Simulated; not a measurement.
# PH4+ (singlet): correlated methods under varied settings at distance P1–H3 = 2.249 Å

Aim: run PH4+ (singlet) at one geometry under a spread of methods and options, and see what each costs and gives.

The runs use an electronic-structure code, Gaussian basis; the settings change from run to run.

12 further runs of the same task are left out: 10 that didn't finish, 2 set aside as unsound or not needed.

## (1) The geometry

The geometry derives from a PBE0/def2-TZVP stationary point (not a proven minimum). One bond is set to the value named and the two fragments are kept rigid.

5 atoms, charge 1, spin multiplicity 1.

Atoms are counted from 1 here; the program's logs count them from 0.

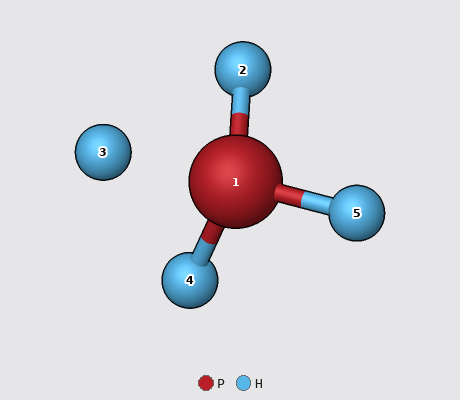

The structure; phosphorus red, hydrogen blue; atoms are numbered from 1 in the order of the file.

## (2) MP2 on RHF/6-31G*

in.yaml reads:

```yaml
crystal:
  periodic: [false, false, false]
  atoms:
    - {symbol: P, position_ang: [0.014144, 0.014060, -0.014106]}
    - {symbol: H, position_ang: [0.821317, 0.824343, 0.794395]}
    - {symbol: H, position_ang: [-1.288051, -1.280426, 1.284584]}
    - {symbol: H, position_ang: [-0.792179, 0.821078, -0.826710]}
    - {symbol: H, position_ang: [0.824273, -0.797063, -0.818799]}
basis:
  gaussian: {orbitals: "6-31G*"}
total_charge: 1
magnetization: {spin_polarized: false}
correlation: {method: mp2, electrons: outside_noble_gas}
scf: {lower_state_search: off}
```

Launch:

```sh
$ dft run in.yaml --threads 1 --pin off --events-out ev --progress --plain --max-ram 2393MiB
```

Log:

```text
Functional definition: HF
  name "HF"
  cite "Fock, Z. Phys. 61, 126 (1930) doi:10.1007/BF01340294"
  parent pbe
  exchange = exact_x
  correlation = 0
these checks for a lower state are left out or cut short: stability, starts, cluster_reference, orbital_swaps, neighbouring_geometries, increment
293 factors; integrals over basis functions are off by at most 7.3e-4 eV
mean field evaluation 1: about -9322.5124 eV, gradient 1.4e1 eV
mean field evaluation 2: about -9322.5154 eV, gradient 1.4e1 eV
mean field evaluation 4: about -9323.6841 eV, gradient 1.4e0 eV
mean field evaluation 8: about -9323.6990 eV, gradient 1.2e-4 eV
mean field -9323.69902056 eV, -342.6396191753 hartree, gradient 4.9e-7 eV, S^2 0.000000; 0 other end points of the search recorded, 0 dependent functions left out
5 core orbitals not correlated: weight in the atoms' cores, before any rotation towards them, 1.000 or more for the frozen orbitals, at most 0.000 for the correlated occupied ones
reference -9323.69902056 eV, -342.6396191753 hartree; 4, 4 occupied and 18, 18 virtual orbitals, 293 factors
second order -3.11995640 eV of doubles, -0.00000000 eV of singles
Total energy: -9326.81897696 eV, -342.7542754584 hartree
Checks for a lower state left out: stability, starts, cluster_reference, orbital_swaps, neighbouring_geometries, increment
```

It took 0.12 s on 1 thread of Arm Neoverse V1, shared host.

## (3) BCCD(T) on UHF/6-31G

Edit in.yaml of step 2 so:

```diff
@@ -9,6 +9,7 @@
 basis:
-  gaussian: {orbitals: "6-31G*"}
+  gaussian: {orbitals: 6-31G}
 total_charge: 1
-magnetization: {spin_polarized: false}
-correlation: {method: mp2, electrons: outside_noble_gas}
-scf: {lower_state_search: off}
+magnetization: {spin_polarized: true, initial_magnetization: 0}
+correlation: {method: bccd_t, electrons: outside_noble_gas}
+accuracy: high
+output: {forces: true}
```

The command is unchanged.

Log, shortened:

```text
Functional definition: HF
  name "HF"
  cite "Fock, Z. Phys. 61, 126 (1930) doi:10.1007/BF01340294"
  parent pbe
[...]
471 factors; integrals over basis functions are off by at most 2.6e-9 eV
[...]
mean field -9322.67557080 eV, -342.6020080903 hartree, gradient 9.0e-8 eV, S^2 0.538881; 5 other end points of the search recorded, 0 dependent functions left out
5 core orbitals not correlated: weight in the atoms' cores, before any rotation towards them, 1.000 or more for the frozen orbitals, at most 0.000 for the correlated occupied ones
reference -9322.67557080 eV, -342.6020080903 hartree; 4, 4 occupied and 12, 12 virtual orbitals, 471 factors
second order -1.62325055 eV of doubles, -0.00000000 eV of singles
cycle   1  -2.06087332 eV  change   -4.4e-1 eV  update   6.6e-2
[...]
cycle  30  -2.80710568 eV  change   1.3e-10 eV  update  4.4e-11
perturbative correction -0.04583146 eV, -0.0016842750 hartree
[...]
Total energy: -9325.52850793 eV, -342.7068515963 hartree
Atom 0 at     0.014144     0.014060    -0.014106 Å, force    -1.518543    -1.509553     1.514455 eV/Å
Atom 1 at     0.821317     0.824343     0.794395 Å, force     0.224250     0.226274     0.461920 eV/Å
Atom 2 at    -1.288051    -1.280426     1.284584 Å, force     1.530101     1.521042    -1.525982 eV/Å
Atom 3 at    -0.792179     0.821078    -0.826710 Å, force    -0.461314     0.224887    -0.226877 eV/Å
Atom 4 at     0.824273    -0.797063    -0.818799 Å, force     0.225506    -0.462651    -0.223516 eV/Å
Dipole moment:    -0.045843    -0.045572     0.045720 e Å
```

It took 1.3 s on 1 thread of Arm Neoverse V1, shared host.

From the report: ⟨S²⟩ of the determinant 0.539 (pure singlet: 0.00); correlation -2.8529 eV; largest double amplitude 0.27. The determinant is far from a pure spin state, so its energy mixes those of several spin states (harmless only where they are near-degenerate, as at dissociation).

## (4) CCSD on RHF/6-31G

Edit in.yaml of step 3 so:

```diff
@@ -11,5 +11,3 @@
 total_charge: 1
-magnetization: {spin_polarized: true, initial_magnetization: 0}
-correlation: {method: bccd_t, electrons: outside_noble_gas}
-accuracy: high
-output: {forces: true}
+magnetization: {spin_polarized: false}
+correlation: {method: ccsd, electrons: outside_noble_gas}
```

The command is unchanged.

Log, shortened:

```text
Functional definition: HF
  name "HF"
  cite "Fock, Z. Phys. 61, 126 (1930) doi:10.1007/BF01340294"
  parent pbe
[...]
268 factors; integrals over basis functions are off by at most 2.3e-4 eV
[...]
mean field -9322.30845645 eV, -342.5885168868 hartree, gradient 1.0e-6 eV, S^2 0.000000; 2 other end points of the search recorded, 0 dependent functions left out
5 core orbitals not correlated: weight in the atoms' cores, before any rotation towards them, 1.000 or more for the frozen orbitals, at most 0.000 for the correlated occupied ones
reference -9322.30845645 eV, -342.5885168868 hartree; 4, 4 occupied and 12, 12 virtual orbitals, 268 factors
second order -2.20008577 eV of doubles, -0.00000000 eV of singles
cycle   1  -2.75046987 eV  change   -5.5e-1 eV  update   8.5e-2
[...]
cycle  10  -3.17413337 eV  change   -1.2e-6 eV  update   9.1e-7
Total energy: -9325.48258982 eV, -342.7051641368 hartree
```

Wall time 0.24 s (1 thread of Arm Neoverse V1, shared host).

From the report: correlation -3.1741 eV; T1 0.020; largest double amplitude 0.28.

## (5) BCCD(T) on UHF/6-31G

Edit in.yaml of step 4 so:

```diff
@@ -11,3 +11,4 @@
 total_charge: 1
-magnetization: {spin_polarized: false}
-correlation: {method: ccsd, electrons: outside_noble_gas}
+magnetization: {spin_polarized: true, initial_magnetization: 0}
+correlation: {method: bccd_t, electrons: all}
+output: {forces: true}
```

Launched as before.

Log, shortened:

```text
Functional definition: HF
  name "HF"
  cite "Fock, Z. Phys. 61, 126 (1930) doi:10.1007/BF01340294"
  parent pbe
[...]
268 factors; integrals over basis functions are off by at most 2.3e-4 eV
[...]
mean field -9322.67543755 eV, -342.6020031935 hartree, gradient 2.0e-6 eV, S^2 0.538874; 5 other end points of the search recorded, 0 dependent functions left out
reference -9322.67543755 eV, -342.6020031935 hartree; 9, 9 occupied and 12, 12 virtual orbitals, 268 factors
second order -1.71722658 eV of doubles, -0.00000000 eV of singles
cycle   1  -2.14626435 eV  change   -4.3e-1 eV  update   6.6e-2
[...]
cycle  16  -2.89126024 eV  change   -1.3e-5 eV  update   1.9e-6
perturbative correction -0.05075310 eV, -0.0018651422 hartree
[...]
Total energy: -9325.61745089 eV, -342.7101201896 hartree
Atom 0 at     0.014144     0.014060    -0.014106 Å, force    -1.517051    -1.508069     1.512967 eV/Å
Atom 1 at     0.821317     0.824343     0.794395 Å, force     0.223979     0.226004     0.461876 eV/Å
Atom 2 at    -1.288051    -1.280426     1.284584 Å, force     1.529108     1.520055    -1.524992 eV/Å
Atom 3 at    -0.792179     0.821078    -0.826710 Å, force    -0.461271     0.224617    -0.226605 eV/Å
Atom 4 at     0.824273    -0.797063    -0.818799 Å, force     0.225235    -0.462606    -0.223246 eV/Å
Dipole moment:    -0.045852    -0.045580     0.045728 e Å
```

It took 1.4 s on 1 thread of Arm Neoverse V1, shared host.

From the report: ⟨S²⟩ of the determinant 0.539 (pure singlet: 0.00); correlation -2.9420 eV; largest double amplitude 0.27. The determinant is far from a pure spin state, so its energy mixes those of several spin states (harmless only where they are near-degenerate, as at dissociation).

## (6) CCSDT/STO-3G

Edit in.yaml of step 5 so:

```diff
@@ -9,6 +9,7 @@
 basis:
-  gaussian: {orbitals: 6-31G}
+  gaussian: {orbitals: STO-3G}
 total_charge: 1
 magnetization: {spin_polarized: true, initial_magnetization: 0}
-correlation: {method: bccd_t, electrons: all}
-output: {forces: true}
+hamiltonian: {xc: {name: B3LYP}}
+correlation: {method: ccsdt, electrons: valence}
+scf: {lower_state_search: off}
```

Same command.

Log, shortened:

```text
Functional definition: B3LYP
  name "B3LYP"
  cite "Stephens, Devlin, Chabalowski & Frisch, J. Phys. Chem. 98, 11623 (1994) doi:10.1021/j100096a001"
  cite "Becke, Phys. Rev. A 38, 3098 (1988) doi:10.1103/PhysRevA.38.3098"
  cite "Lee, Yang & Parr, Phys. Rev. B 37, 785 (1988) doi:10.1103/PhysRevB.37.785"
  cite "Vosko, Wilk & Nusair, Can. J. Phys. 58, 1200 (1980) doi:10.1139/p80-159"
[...]
202 factors; integrals over basis functions are off by at most 2.4e-8 eV
[...]
mean field -9238.76383252 eV, -339.5183085861 hartree, gradient 1.3e-6 eV, S^2 0.000000; 0 other end points of the search recorded, 0 dependent functions left out
5 core orbitals not correlated: weight in the atoms' cores, before any rotation towards them, 1.000 or more for the frozen orbitals, at most 0.000 for the correlated occupied ones
reference -9220.52738420 eV, -338.8481314716 hartree; 4, 4 occupied and 4, 4 virtual orbitals, 202 factors
second order -2.07133633 eV of doubles, -0.03375252 eV of singles
cycle   1  -2.66227836 eV  change   -7.4e-1 eV  update   1.0e-1
[...]
cycle  12  -3.40852867 eV  change    1.7e-7 eV  update   1.3e-7
WARN: these amplitudes may be one of several solutions (largest doubles amplitude 0.36, level shift 1.70 eV)
Total energy: -9223.93591287 eV, -338.9733925898 hartree
Checks for a lower state left out: stability, starts, cluster_reference, orbital_swaps, neighbouring_geometries, increment
```

Run time: 0.81 s. Hardware: 1 thread of Arm Neoverse V1, shared host.

From the report: ⟨S²⟩ of the determinant 0.000 (pure singlet: 0.00); correlation -3.4085 eV; T1 0.020; largest double amplitude 0.36. The orbitals are Kohn-Sham ones, so correlation energy and T1 don't compare with those on Hartree-Fock orbitals. The report flags that the cluster equations may have other roots.

## (7) CCSDT(Q)/B on RHF/def2-mTZVP

Edit in.yaml of step 6 so:

```diff
@@ -9,7 +9,5 @@
 basis:
-  gaussian: {orbitals: STO-3G}
+  gaussian: {orbitals: def2-mTZVP}
 total_charge: 1
-magnetization: {spin_polarized: true, initial_magnetization: 0}
-hamiltonian: {xc: {name: B3LYP}}
-correlation: {method: ccsdt, electrons: valence}
-scf: {lower_state_search: off}
+magnetization: {spin_polarized: false}
+correlation: {method: ccsdt_q_b, electrons: valence}
```

Launched as before.

Log, shortened:

```text
Functional definition: HF
  name "HF"
  cite "Fock, Z. Phys. 61, 126 (1930) doi:10.1007/BF01340294"
  parent pbe
[...]
583 factors; integrals over basis functions are off by at most 1.3e-7 eV
[...]
mean field -9324.25571001 eV, -342.6600771354 hartree, gradient 2.0e-6 eV, S^2 0.000000; 0 other end points of the search recorded, 0 dependent functions left out; unrestricted orbitals would lower it
5 core orbitals not correlated: weight in the atoms' cores, before any rotation towards them, 1.000 or more for the frozen orbitals, at most 0.000 for the correlated occupied ones
reference -9324.25571001 eV, -342.6600771354 hartree; 4, 4 occupied and 25, 25 virtual orbitals, 583 factors
second order -3.21564960 eV of doubles, -0.00000000 eV of singles
cycle   1  -3.81018224 eV  change   -5.9e-1 eV  update   8.5e-2
[...]
cycle  12  -4.36911100 eV  change    2.2e-7 eV  update   5.9e-7
perturbative correction -0.00457579 eV, -0.0001681573 hartree
Total energy: -9328.62939680 eV, -342.8208071603 hartree
```

It took 2.1 s on 1 thread of Arm Neoverse V1, shared host.

From the report: correlation -4.3737 eV; T1 0.019; largest double amplitude 0.27.

## (8) The runs in one table

Where basis and cores are those of an earlier FCI/6-31G run (-9325.5438 eV), and the state is the same kind, the miss against it is given. † marks a result that the program doubts.

```
                             level         correlated  functions  energy (eV)  from FCI (meV)    time
                 MP2 on RHF/6-31G*  outside noble gas         27   -9326.8190                  0.12 s
              BCCD(T) on UHF/6-31G  outside noble gas         21   -9325.5285            15.3   1.3 s
                 CCSD on RHF/6-31G  outside noble gas         21   -9325.4826            61.2  0.24 s
              BCCD(T) on UHF/6-31G                all         21   -9325.6175                   1.4 s
CCSDT/STO-3G (on B3LYP orbitals) †            valence         13   -9223.9359                  0.81 s
      CCSDT(Q)/B on RHF/def2-mTZVP            valence         34   -9328.6294                   2.1 s
```

## (9) Summary of results

| quantity | value |
| --- | --- |
| runs | 6 |
| quickest | MP2 on RHF/6-31G*, 0.12 s |
| slowest | CCSDT(Q)/B on RHF/def2-mTZVP, 2.1 s |

Total energies in different bases, with other cores or another treatment of relativity can't be set against each other. CCSDT(Q)/B on RHF/def2-mTZVP took 18 times as long as MP2 on RHF/6-31G*; the jobs differ in more than the method. Among the correlated runs with a miss given, it spans +15 to +61 meV.
